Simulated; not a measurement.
Input

```
crystal:
  lattice:
    - [0.0, 3.26308638, 3.26308638]
    - [3.26308638, 0.0, 3.26308638]
    - [3.26308638, 3.26308638, 0.0]
  atoms:
    - { symbol: Bi, position: [0.5, 0.5, 0.5] }
    - { symbol: Pd, position: [0.75, 0.75, 0.75] }
    - { symbol: Pd, position: [0.25, 0.25, 0.25] }
    - { symbol: Pd, position: [0.0, 0.0, 0.0] }
basis:
  ecutwfc: 500
  fft_grid_basis: typed
kpoints:
  mp_grid: { grid: [10, 10, 10] }
hamiltonian:
  xc: r2scan
  pseudopotentials: { kind: paw }
scf:
  occupations: { method: gaussian, width: 0.05 }
output:
  forces: true
  stress: true
  eigenvalues: true
  bader: true
  write_density: true
  volumetric_format: npy
  elf: true
```

Run with:

```sh
dft run input.yaml --threads 1 --pin off --max-ram 2560MiB --backend cpu --events-out ev --progress --plain --runs-dir out
```

The picture shows the conventional cell (a = 6.53 Å, b = 6.53 Å, c = 6.53 Å, α = 90.00°, β = 90.00°, γ = 90.00°).

Space group Fm-3m. The cell comes from a database of computed structures, not from a measurement.

Method: DFT r2SCAN, scalar-relativistic, plane waves, PAW.

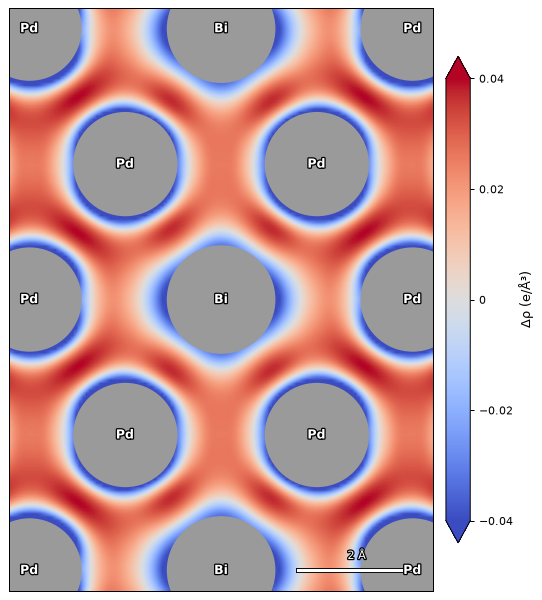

BiPd₃. Bonding charge density, ρ(crystal) − Σ ρ(neutral atoms): a map on the (101) plane of the conventional cell, with grey discs over the atomic cores. Cores are masked to 0.9 Å (Bi) and 0.9 Å (Pd).

In a PAW calculation such maps are meaningful between the atoms, not at the nuclei.

> Where does charge go when the atoms form this crystal?

Pd–Pd (2.83 Å): Δρ is +0.04 e/Å³ at the midpoint.
Bi–Pd (2.83 Å): Δρ is +0.04 e/Å³ at the midpoint.
Over the whole cell, outside the masked cores, the largest gain, 0.04 e/Å³, lies 1.4 Å from a palladium nucleus, and the largest loss lies at the edge of the masked core of Pd.
In all about 0.27 e an atom is rearranged against the free atoms.
Bader charges: Bi +0.61 and Pd −0.20 e. Among metals such charges hang on how the charge between the atoms is shared out.

> Does the calculation give a gap?

It is metallic at this level of theory.

Run time: 70 s on 1 thread of Arm Neoverse N1, with other jobs on the host, peak memory 0.61 GiB.
